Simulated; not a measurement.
Single-point calculation of Co₂O₃ (part 1 of 2)

System: Co₂O₃ (Pm-3m, 5 atoms in the cell).
Method: DFT PBE, scalar-relativistic, plane waves, PAW, spin-polarised.

The structure was made by a generator, so it may or may not be a known phase. Figures and captions count atoms from 1; the log counts them from 0 in places.

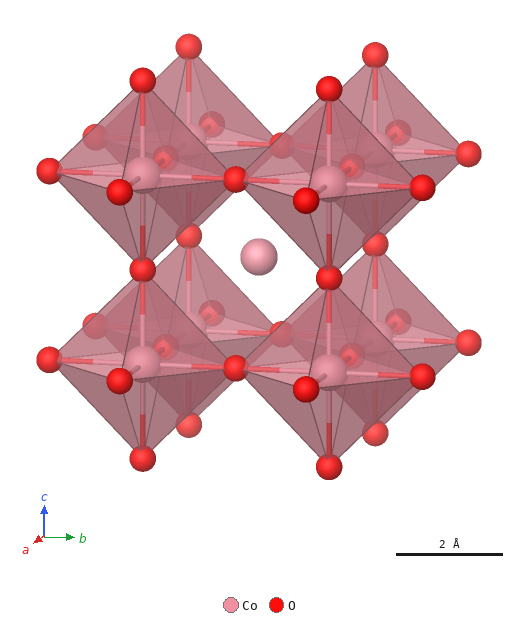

*The structure as given in the input (polyhedral view of the cell of the calculation, seen slightly off an axis; polyhedra are completed across the faces of the cell).*

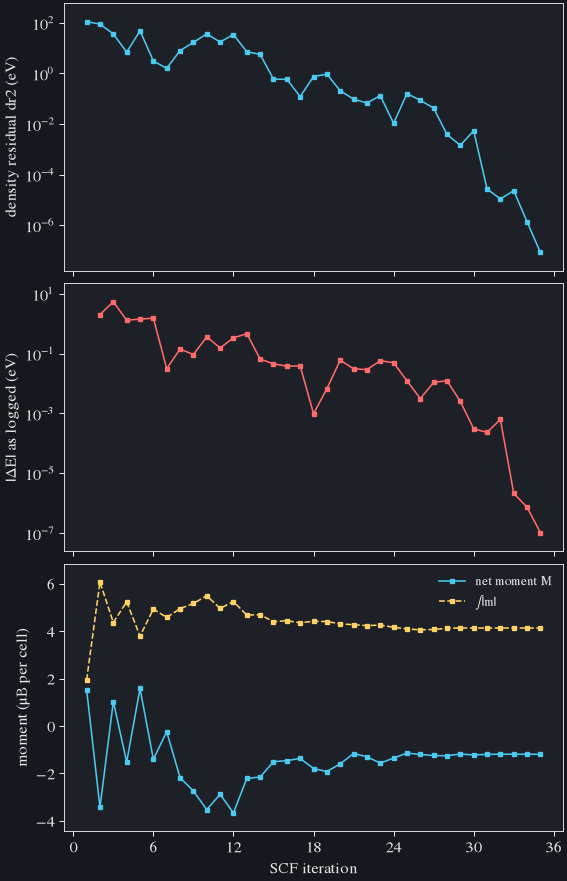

*Convergence of the self-consistent field: density residual dr2, size of the energy change and magnetic moment against the SCF iteration.*

The residual falls unevenly and jumps up by a factor of two or more 8 times on the way down. The net moment goes from 1.5 to −1.2 μB per cell, with excursions between −3.7 and 1.6 on the way.

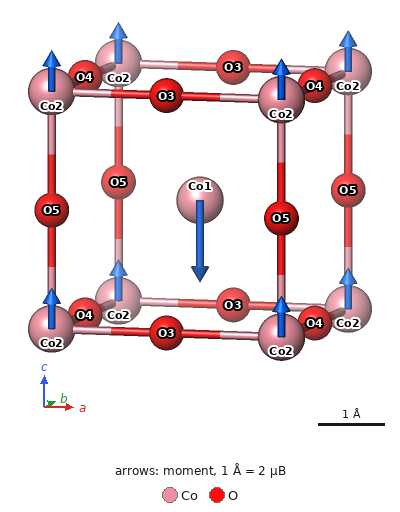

*Magnetic moments of the sites as blue arrows (ball-and-stick view of the cell of the calculation, seen slightly off an axis; atoms are numbered from 1 in the order of the input); small moments hardly show. The run is collinear, so the axis drawn is arbitrary.*

Site moments: Co1 (−2.53 μB); Co2 (1.28 μB). They are counted near the atoms and needn't add up to the moment of the cell.

The input that produced these results follows, with the program's output.

The input:
```yaml
crystal:
  lattice:
    - [3.64148679, 0.0, 0.0]
    - [0.0, 3.64148679, 0.0]
    - [0.0, 0.0, 3.64148679]
  atoms:
    - { symbol: Co, position: [0.5, 0.5, 0.5], spin: -3.0 }
    - { symbol: Co, position: [0.0, 0.0, 0.0], spin: 3.0 }
    - { symbol: O, position: [0.5, 0.0, 0.0] }
    - { symbol: O, position: [0.0, 0.5, 0.0] }
    - { symbol: O, position: [0.0, 0.0, 0.5] }
basis:
  ecutwfc: 420
kpoints:
  mp_grid: { grid: [6, 6, 6] }
hamiltonian:
  xc: pbe
scf:
  occupations: { method: gaussian, width: 0.1 }
  lower_state_search: "off"
output:
  forces: true
  stress: true
  eigenvalues: true
  populations: true
magnetization:
  spin_polarized: true
```

Launched with:
```bash
dft run input.yaml --threads 1 --pin off --max-ram 2048MiB --backend cpu --events-out ev --progress --plain --runs-dir out
```

Log:
```
Engine: dft, aarch64-unknown-linux-gnu
Pseudopotentials: kind: paw
Pseudopotential: Co, paw, valence charge 17, recommended cutoff 420 eV (normal), Co.paw
Pseudopotential: O, paw, valence charge 6, recommended cutoff 420 eV (normal), O.paw
Functional definition: PBE
  parameter kappa = 0.804
  parameter beta = 0.06672455060314922
  exchange = pbe_x(kappa = kappa, mu = beta*pi^2/3)
  correlation = pbe_c(beta = beta)
Crystal: 5 atoms, lattice volume = 48.288 Å³
Basis set: ecut = 420 eV, 949 PW (Γ), exchange–correlation on 50×50×50 points (8 copies of the dense FFT grid, shifted against one another)
Bands: 35, of which v1, the nominal top of the filled ones, is band 26 counted from 1 (25 counted from 0)
Symmetry: 48 space group operations
Space group: Pm-3m (ITA 221), of the structure as read, at distance tolerance 3.6e-5 Å
Magnetic group: BNS 221.92 (UNI 1594), of the structure as read, at distance tolerance 3.6e-5 Å
k-points: 20 of 216
Non-local potential: Co, projectors of the file, l = 0: 3, l = 1: 2, l = 2: 3, l = 3: 1
Non-local potential: O, projectors of the file, l = 0: 2, l = 1: 2, l = 2: 1
PAW form: soft (Blöchl's): semilocal exchange-correlation on the pseudo side does not see the compensation charge
PAW one-centre angular grid: Co, 590 points (default); XC on 64 Gauss nodes
PAW one-centre angular grid: O, 110 points (default); XC on 64 Gauss nodes
Initial density: superposition of atomic densities (chi_scale 0.1, normalization cell, long waves kept (reshape's long-wave potential 0.02 eV rms))
Starting moments: Σ|m| = 6 μB on 2 of 5 sites
Starting magnetic order: compensated ferrimagnet; no operation exchanges its spin sublattices
Initial wavefunctions: pseudopotential atomic-orbital guess
Functional: x = pbe(κ = 0.804, μ = 0.2195149727645171), c = pbe(β = 0.06672455060314922)
```

Run time: the PBE single point behind this (5 atoms in its input) needed 13 s on one thread of Arm Neoverse V1, with a peak memory of 0.33 GiB. The host was shared, and the program was a development build.
